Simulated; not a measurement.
# Magnetic order in a calculation of EuZnGe

EuZnGe (space group P6̄m2, No. 187). Collinear spins, PBEsol+U. Red arrows stand for moments up, blue ones for moments down; the arrows' direction in space is only a way to draw them. Other atoms are drawn small. Thin lines mark a cell that repeats in the calculation.

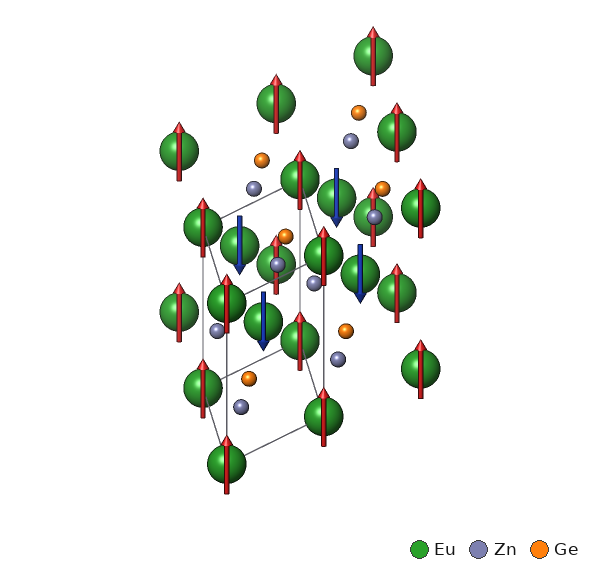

The Eu atoms carry 6.94 μB each, as the program attributes them to the atoms. Counted once each, as many moments point up as down, so the order is antiferromagnetic; the picture shows some atoms more than once. Seen from any one Eu atom, of the 6 Eu at 4.30 Å, 2 are parallel and 4 antiparallel; both Eu at 4.46 Å are antiparallel; of the 12 Eu at 6.19 Å, 8 are parallel and 4 antiparallel. Whether this order is the lowest in energy takes runs of other orders to tell.

Measured cost: 3.9 min on 2 threads of Arm Neoverse V1, shared host (SCF, PBEsol+U, spin-polarised, EuZnGe, 6 atoms, k-mesh 12×12×12, cutoff 420 eV).
